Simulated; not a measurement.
# Which axis? Three views of Ca₅Ga₃

Ca₅Ga₃ in the tetragonal space group I4/mcm, with a = 7.699 Å and c = 14.459 Å. Cell and atoms were relaxed with LDA.

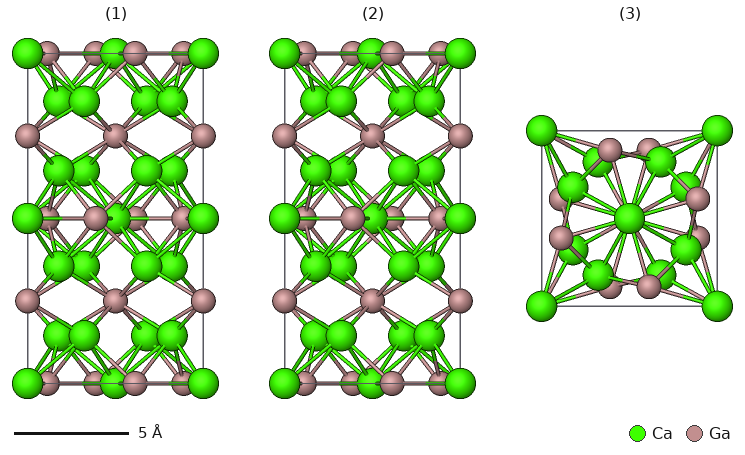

**Which panel looks down c?** Panel (3). Down c the outline of a tetragonal cell is a square, 7.70 Å on a side. The other two show rectangles of 7.70 by 14.46 Å.

Atoms that lie behind one another merge in such a view: the 53 balls drawn show at 43 places down a, 43 places down b and 21 places down c.

Whether Ca₅Ga₃ takes this structure at room conditions isn't tested here.

Measured cost: 2.5 min on 4 threads of Arm Neoverse V2, shared host (cell relaxation, LDA, Ca5Ga3, 16 atoms, k-mesh 7×7×7, cutoff 420 eV).
